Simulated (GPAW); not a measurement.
## HfB: what the settings do to the optical spectrum

Settings are changed, step by step, from a base run on HfB.

Calculated with GPAW 26.7.0; DFT, revPBE, plane-wave PAW (GPAW data sets), scalar-relativistic, RPA, optical limit.

### Step 1. The structure

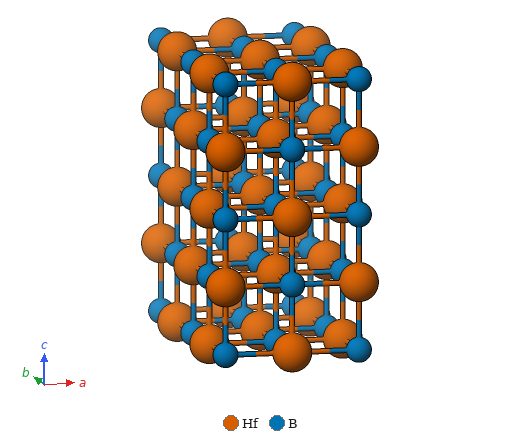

The cell as given, slightly off an axis (hafnium orange, boron blue). 1×2×2 cells are drawn. This picture shows the conventional cell, with its axes. Some periodic images of atoms are drawn too.

Structure file:

```cif
data_structure
_symmetry_space_group_name_H-M 'Fm-3m'
_symmetry_Int_Tables_number 225
_cell_length_a 4.6200
_cell_length_b 4.6200
_cell_length_c 4.6200
_cell_angle_alpha 90.000
_cell_angle_beta 90.000
_cell_angle_gamma 90.000
_cell_volume 98.61
loop_
_atom_site_label
_atom_site_type_symbol
_atom_site_symmetry_multiplicity
_atom_site_Wyckoff_symbol
_atom_site_fract_x
_atom_site_fract_y
_atom_site_fract_z
_atom_site_occupancy
Hf1 Hf 4 b 0.50000 0.00000 0.00000 1
B1 B 4 a 0.00000 0.00000 0.00000 1
```

### Step 2. Ground state

The self-consistent density comes first; it also tells whether there is a gap, which decides the occupations and the need for a Drude term.

This step: DFT, revPBE, plane-wave PAW (GPAW data sets), scalar-relativistic, ground state (GPAW 26.7.0).

Input file gs.py:

```python
from ase import Atoms
from ase.dft.bandgap import bandgap
from gpaw import GPAW, PW, FermiDirac

atoms = Atoms(['Hf', 'B'],
              cell=[[0.000000000000, 2.310000000000, 2.310000000000],
                    [2.310000000000, 0.000000000000, 2.310000000000],
                    [2.310000000000, 2.310000000000, 0.000000000000]],
              scaled_positions=[[0.500000000000, 0.500000000000, 0.500000000000],
                                [0.000000000000, 0.000000000000, 0.000000000000]],
              pbc=[True, True, True])
atoms.calc = GPAW(mode=PW(500), xc='revPBE', kpts={'size': (8, 8, 8), 'gamma': True},
                  occupations=FermiDirac(0.05), maxiter=150, txt='gs.txt')
print('energy (eV)', atoms.get_potential_energy())
print('Fermi level (eV)', atoms.calc.get_fermi_level())
print('valence electrons', atoms.calc.get_number_of_electrons())
print('gap (eV)', bandgap(atoms.calc, output=None)[0])
print('direct gap (eV)', bandgap(atoms.calc, direct=True, output=None)[0])
atoms.calc.write('gs.gpw')
```

Run with:

```sh
$ OMP_NUM_THREADS=1 python gs.py
```

Numbers of over 12 decimals in the logs are rounded to 6 here.

Log:

```text
__  _  _
 | _ |_)|_||  |
 |__||  | ||/\| - 26.7.0

Versions:
  Python: 3.12.14
  ASE:    3.29.0
  Numpy:  2.5.5
  Scipy:  1.18.1
  Libxc:  7.0.0

Input parameters:
  mode=PW(ecut=500.0),
  kpts=MonkhorstPack(size=(8, 8, 8), gamma=True),
  maxiter=150,
  occupations=Occupations(name='fermi-dirac', width=0.05, fixmagmom=False),
  xc=XC(name='revPBE')

Diagonalizing LCAO Hamiltonian
Converting LCAO to pw mode

[...]
| band index |      eig [eV] | occ [0-2] |
|          0 |       -49.141 |     2.000 |
|          1 |       -17.860 |     2.000 |
|          2 |       -17.860 |     2.000 |
[...]
|         11 |        14.741 |     0.000 |
|         12 |        14.741 |     0.000 |

No gap
No difference between direct/indirect transitions

--- standard output ---
energy (eV) -13.937600
Fermi level (eV) 10.570173
valence electrons 15.0
gap (eV) 0.0
direct gap (eV) 0.0
[key lines of the parts left out:]
Converged in 8 steps
Free energy:     -13.943091
dipole moment: (-7.107097, -7.107097, -7.107097)  # |e|*Ang
```

It took 7.8 s on 1 thread of Arm Neoverse V1, shared host; peak memory 0.13 GiB.

This step gave:

* energy: -13.94 eV
* Fermi energy: 10.57 eV
* electrons: 15

There are states at the Fermi level within the smearing, so the occupations stay smeared and the carriers get a Drude term.

### Step 3. Bands for the response

At the fixed density, many empty bands are solved on the mesh of the response, since the spectrum sums over them.

This step: DFT, revPBE, plane-wave PAW (GPAW data sets), scalar-relativistic, bands at fixed density (GPAW 26.7.0).

Input file nscf.py:

```python
from ase.dft.bandgap import bandgap
from gpaw import GPAW, FermiDirac

calc = GPAW('gs.gpw').fixed_density(kpts={'size': (18, 18, 18), 'gamma': True}, nbands=29, convergence={'bands': 23},
                                    occupations=FermiDirac(0.05), txt='nscf.txt')
print('gap (eV)', bandgap(calc, output=None)[0])
print('direct gap (eV)', bandgap(calc, direct=True, output=None)[0])
print('top band over the Fermi level (eV)', min(calc.get_eigenvalues(kpt=k)[22] for k in range(len(calc.get_ibz_k_points()))) - calc.get_fermi_level())
calc.write('full.gpw', mode='all')
```

Run with:

```sh
$ OMP_NUM_THREADS=1 python nscf.py
```

Log:

```text
Diagonalizing LCAO Hamiltonian
Converting LCAO to pw mode
convergence criteria:
- Maximum integral of absolute [eigenst]ate change: 4e-08 eV^2 / valence electron
maximum number of iterations: 150

SCF iterations
|iter     |      energy | eigst |  dens |
|iter:   1||             | +2.90 |       |
|iter:   2||             | +0.74 |       |
|iter:   3||             | -1.21 |       |
|iter:   4||             | -3.22 |       |
|iter:   5||             | -5.00 |       |
|iter:   6||             | -6.88 |       |
|iter:   7||             | -7.98c|       |
SCF steps: 7
  __  _  _
 | _ |_)|_||  |
 |__||  | ||/\| - 26.7.0

Versions:
  Python: 3.12.14
  ASE:    3.29.0
  Numpy:  2.5.5
  Scipy:  1.18.1
  Libxc:  7.0.0

Input parameters:
  mode=PW(ecut=500.0),
  convergence={'bands': 23},
  gpts=array([18, 18, 18]),
  kpts=MonkhorstPack(size=(18, 18, 18), gamma=True),
  maxiter=150,
  nbands=29,
  occupations=Occupations(name='fermi-dirac', width=0.05, fixmagmom=False),
  parallel={},
  xc=XC(name='revPBE')

--- standard output ---
gap (eV) 0.0
direct gap (eV) 0.0
top band over the Fermi level (eV) 29.691659
```

Run time: 64 s. Hardware: 1 thread; peak memory 0.22 GiB.

### Step 4. Dielectric function, RPA

Local fields let the induced charge screen the field inside the cell, which as a rule lowers ε, most along directions where the density is uneven.

This step: DFT, revPBE, plane-wave PAW (GPAW data sets), scalar-relativistic, RPA, optical limit (GPAW 26.7.0).

Input file df.py:

```python
from gpaw.response.df import DielectricFunction

df = DielectricFunction('full.gpw', frequencies={'type': 'nonlinear', 'domega0': 0.03, 'omega2': 8},
                        ecut=50,
                        eta=0.1,
                        nbands=23,
                        rate=0.2,
                        txt='df.txt')
for direction in ['x']:
    df.get_dielectric_function(xc='RPA', direction=direction, filename=f'df_{direction}.csv')
```

Run with:

```sh
$ OMP_NUM_THREADS=1 python df.py
```

Log:

```text
Using integrator: PointIntegrator
NonLinearFrequencyDescriptor(from 0.000 to 94.979 eV, 536 points)
Nonperiodic BCs:  [False False False]
Using integrator: PointIntegrator
NonLinearFrequencyDescriptor(from 0.000 to 94.979 eV, 536 points)
Nonperiodic BCs:  [False False False]
Using integrator: PointIntegrator

Calculating chi0 body with:
    Ground state adapter containing:
    Number of spins: 1
    Number of kpoints: 5832
    Number of irreducible kpoints: 195
    Number of completely occupied states: 5
    Number of partially occupied states: 8

[...]
Integral kind: spectral function wings

Calculating drude chi0 with:
    Number of frequency points:536
    Plasma frequency decay rate: 0.2 eV

    Ground state adapter containing:
    Number of spins: 1
    Number of kpoints: 5832
    Number of irreducible kpoints: 195
    Number of completely occupied states: 5
    Number of partially occupied states: 8

Symmetries of q_c:
    Direct symmetries (Uq -> q): 48
    Indirect symmetries (TUq -> q): 0
In total 48 allowed symmetries.

195 groups of equivalent kpoints. 96.656379% reduction.

Integral kind: intraband
Plasma frequency:
[[7.16-0.j 0.  +0.j 0.  +0.j]
 [0.  +0.j 7.16-0.j 0.  -0.j]
 [0.  -0.j 0.  -0.j 7.16-0.j]]
```

Wall time 16 s (1 thread); peak memory 0.22 GiB.

The Im ε, E ∥ x has structure finer than the step of the table below, so its rows give means over 1 eV, whole bins alone (the curve runs from 0.619 to 15.0 eV). Peaks (eV: height): 3.7: 9.49, 9.0: 7.60.

Sum at mesh points, not converged in k. Table of Im ε, E ∥ x by photon energy; means over each step:

```
photon energy (eV)  Im ε, E ∥ x
                 2         10.9
                 3         8.44
                 4         8.37
                 5         7.19
                 6         6.81
                 7         6.21
                 8         4.71
                 9         6.21
                10         3.56
                11         3.46
                12         3.59
                13         2.97
                14         1.42
```

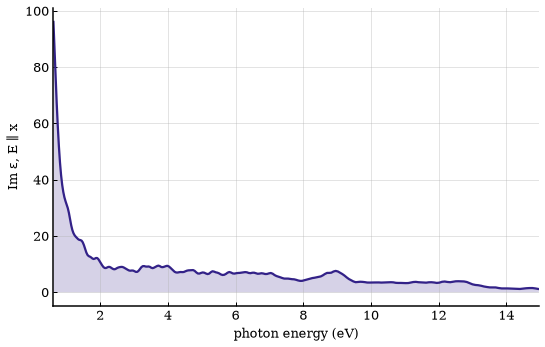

Im ε, E ∥ x, plotted against photon energy.

### Step 5. ALDA kernel

The adiabatic LDA kernel adds short-range exchange and correlation to the response; in crystals it binds no excitons.

This step: DFT, revPBE, plane-wave PAW (GPAW data sets), scalar-relativistic, linear-response TDDFT with the ALDA kernel, optical limit (GPAW 26.7.0).

df.py, as its differences from that of step 4:

```diff
@@ -9,2 +9,2 @@
 for direction in ['x']:
-    df.get_dielectric_function(xc='RPA', direction=direction, filename=f'df_{direction}.csv')
+    df.get_dielectric_function(xc='ALDA', direction=direction, filename=f'df_{direction}.csv')
```

Run with:

```sh
$ OMP_NUM_THREADS=1 python df.py
```

Log:

```text
Using integrator: PointIntegrator
NonLinearFrequencyDescriptor(from 0.000 to 94.979 eV, 536 points)
Nonperiodic BCs:  [False False False]
Using integrator: PointIntegrator
NonLinearFrequencyDescriptor(from 0.000 to 94.979 eV, 536 points)
Nonperiodic BCs:  [False False False]
Using integrator: PointIntegrator

Calculating chi0 body with:
    Ground state adapter containing:
    Number of spins: 1
    Number of kpoints: 5832
    Number of irreducible kpoints: 195
    Number of completely occupied states: 5
    Number of partially occupied states: 8

[...]
Integral kind: spectral function wings

Calculating drude chi0 with:
    Number of frequency points:536
    Plasma frequency decay rate: 0.2 eV

    Ground state adapter containing:
    Number of spins: 1
    Number of kpoints: 5832
    Number of irreducible kpoints: 195
    Number of completely occupied states: 5
    Number of partially occupied states: 8

Symmetries of q_c:
    Direct symmetries (Uq -> q): 48
    Indirect symmetries (TUq -> q): 0
In total 48 allowed symmetries.

195 groups of equivalent kpoints. 96.656379% reduction.

Integral kind: intraband
Plasma frequency:
[[7.16-0.j 0.  +0.j 0.  +0.j]
 [0.  +0.j 7.16-0.j 0.  -0.j]
 [0.  -0.j 0.  -0.j 7.16-0.j]]
```

Run time: 18 s. Hardware: 1 thread; peak memory 0.41 GiB.

The Im ε has structure finer than the step of the table below, so its rows give means over 1 eV, whole bins alone (the curve runs from 0.619 to 15.0 eV). Peaks (eV: height): base run 3.7: 9.49, 9.0: 7.60; ALDA kernel 3.7: 9.47, 9.0: 7.54.

The runs together. Table of Im ε by photon energy; means over each step:

```
photon energy (eV)  base run  ALDA kernel
                 2      10.9         10.9
                 3      8.44         8.44
                 4      8.37         8.36
                 5      7.19         7.18
                 6      6.81         6.81
                 7      6.21         6.21
                 8      4.71         4.70
                 9      6.21         6.16
                10      3.56         3.55
                11      3.46         3.46
                12      3.59         3.60
                13      2.97         3.00
                14      1.42         1.43
```

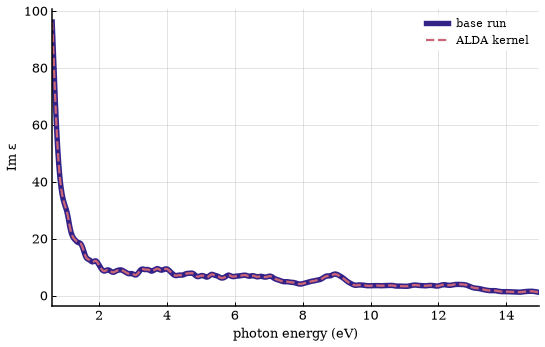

Im ε against photon energy.

### Step 6. Broadening, 0.5 eV

Only the lines' width or shape changes, not the transitions.

This step: DFT, revPBE, plane-wave PAW (GPAW data sets), scalar-relativistic, RPA, optical limit (GPAW 26.7.0).

Input file df.py:

```python
from gpaw.response.df import DielectricFunction

df = DielectricFunction('full.gpw', frequencies={'type': 'nonlinear', 'domega0': 0.03, 'omega2': 8},
                        ecut=50,
                        eta=0.5,
                        nbands=23,
                        rate=0.2,
                        txt='df.txt')
for direction in ['x']:
    df.get_dielectric_function(xc='RPA', direction=direction, filename=f'df_{direction}.csv')
```

Run with:

```sh
$ OMP_NUM_THREADS=1 python df.py
```

Log:

```text
Using integrator: PointIntegrator
NonLinearFrequencyDescriptor(from 0.000 to 94.979 eV, 536 points)
Nonperiodic BCs:  [False False False]
Using integrator: PointIntegrator
NonLinearFrequencyDescriptor(from 0.000 to 94.979 eV, 536 points)
Nonperiodic BCs:  [False False False]
Using integrator: PointIntegrator

Calculating chi0 body with:
    Ground state adapter containing:
    Number of spins: 1
    Number of kpoints: 5832
    Number of irreducible kpoints: 195
    Number of completely occupied states: 5
    Number of partially occupied states: 8

[...]
Integral kind: spectral function wings

Calculating drude chi0 with:
    Number of frequency points:536
    Plasma frequency decay rate: 0.2 eV

    Ground state adapter containing:
    Number of spins: 1
    Number of kpoints: 5832
    Number of irreducible kpoints: 195
    Number of completely occupied states: 5
    Number of partially occupied states: 8

Symmetries of q_c:
    Direct symmetries (Uq -> q): 48
    Indirect symmetries (TUq -> q): 0
In total 48 allowed symmetries.

195 groups of equivalent kpoints. 96.656379% reduction.

Integral kind: intraband
Plasma frequency:
[[7.16-0.j 0.  +0.j 0.  +0.j]
 [0.  +0.j 7.16-0.j 0.  -0.j]
 [0.  -0.j 0.  -0.j 7.16-0.j]]
```

It took 16 s on 1 thread; peak memory 0.22 GiB.

The Im ε has structure finer than the step of the table below, so its rows give means over 1 eV, whole bins alone (the curve runs from 0.619 to 15.0 eV). Peaks (eV: height): base run 3.7: 9.49, 9.0: 7.60.

The runs together. Table of Im ε by photon energy; means over each step:

```
photon energy (eV)  base run  broadening, 0.5 eV
                 2      10.9                10.4
                 3      8.44                7.90
                 4      8.37                7.58
                 5      7.19                6.76
                 6      6.81                6.40
                 7      6.21                5.79
                 8      4.71                5.02
                 9      6.21                5.20
                10      3.56                3.86
                11      3.46                3.45
                12      3.59                3.35
                13      2.97                2.72
                14      1.42                1.69
```

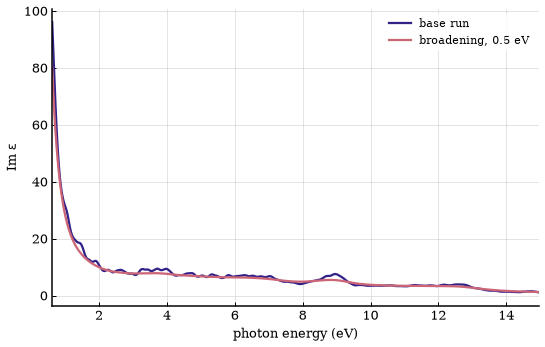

Im ε, plotted against photon energy.

### Step 7. Local-field cutoff, 130 eV

The size of the dielectric matrix is changed.

df.py, as its differences from that of step 6:

```diff
@@ -3,4 +3,4 @@
 df = DielectricFunction('full.gpw', frequencies={'type': 'nonlinear', 'domega0': 0.03, 'omega2': 8},
-                        ecut=50,
-                        eta=0.5,
+                        ecut=130,
+                        eta=0.1,
                         nbands=23,
```

Run with:

```sh
$ OMP_NUM_THREADS=1 python df.py
```

Log:

```text
Using integrator: PointIntegrator
NonLinearFrequencyDescriptor(from 0.000 to 94.979 eV, 536 points)
Nonperiodic BCs:  [False False False]
Using integrator: PointIntegrator
NonLinearFrequencyDescriptor(from 0.000 to 94.979 eV, 536 points)
Nonperiodic BCs:  [False False False]
Using integrator: PointIntegrator

Calculating chi0 body with:
    Ground state adapter containing:
    Number of spins: 1
    Number of kpoints: 5832
    Number of irreducible kpoints: 195
    Number of completely occupied states: 5
    Number of partially occupied states: 8

[...]
Integral kind: spectral function wings

Calculating drude chi0 with:
    Number of frequency points:536
    Plasma frequency decay rate: 0.2 eV

    Ground state adapter containing:
    Number of spins: 1
    Number of kpoints: 5832
    Number of irreducible kpoints: 195
    Number of completely occupied states: 5
    Number of partially occupied states: 8

Symmetries of q_c:
    Direct symmetries (Uq -> q): 48
    Indirect symmetries (TUq -> q): 0
In total 48 allowed symmetries.

195 groups of equivalent kpoints. 96.656379% reduction.

Integral kind: intraband
Plasma frequency:
[[7.16-0.j 0.  +0.j 0.  +0.j]
 [0.  +0.j 7.16-0.j 0.  -0.j]
 [0.  -0.j 0.  -0.j 7.16-0.j]]
```

Run time: 17 s. Hardware: 1 thread; peak memory 0.32 GiB.

The Im ε has structure finer than the step of the table below, so its rows give means over 0.5 eV, whole bins alone (the curve runs from 0.619 to 15.0 eV). Peaks (eV: height): base run 3.72: 9.49, 8.96: 7.60; local-field cutoff, 130 eV 3.72: 9.39, 8.96: 7.06.

The runs together. The Im ε by photon energy; means over each step:

```
photon energy (eV)  base run  local-field cutoff, 130 eV
               1.0      33.1                        33.0
               1.5      16.4                        16.3
               2.0      10.5                        10.4
               2.5      8.70                        8.54
               3.0      7.89                        7.77
               3.5      9.08                        8.97
               4.0      8.65                        8.56
               4.5      7.45                        7.33
               5.0      6.93                        6.78
               5.5      6.80                        6.64
               6.0      6.91                        6.70
               6.5      6.87                        6.63
               7.0      6.47                        6.20
               7.5      4.94                        4.66
               8.0      4.41                        4.06
               8.5      5.81                        5.21
               9.0      6.94                        6.57
               9.5      4.16                        4.22
              10.0      3.52                        3.49
              10.5      3.50                        3.47
              11.0      3.36                        3.31
              11.5      3.56                        3.51
              12.0      3.57                        3.46
              12.5      3.81                        3.75
              13.0      2.99                        3.07
              13.5      1.86                        1.92
              14.0      1.37                        1.40
              14.5      1.34                        1.34
```

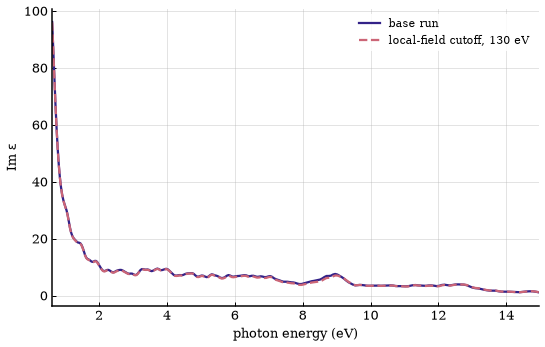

Im ε, plotted against photon energy.

### Step 8. Results

In words: The carriers' damping of 0.2 eV is typed, not computed; it shapes the response at the lowest energies. Spin-orbit coupling is left out although heavy atoms are present. In this version of GPAW the matrix elements of the optical limit are incomplete, which can lower ε − 1 by up to a tenth where first-row anions or d states rule, and shift it by more in d metals. GPAW's carrier term has the form −ωp²/(ω + i·rate)², which damps like twice the rate and fails at low energy, so the curves leave the lowest energies out. In the base run the sum runs over mesh points 0.13 Å⁻¹ apart with no interpolation, so peaks are partly noise of the mesh, and the Drude plasma energy, a sum over the Fermi surface, isn't converged.

[Machine, clock and banner lines and Python warnings are left out of the logs.]

[Logs are printed without paths, hosts, clocks, repeated set-up lines and the standing remarks that a program may print on its own settings, such as how far it seeks lower states.]

[Hosts, paths, dates, database ids (printed as entryN), source tags and the programs' standing remarks are cut or masked in the printed files.]
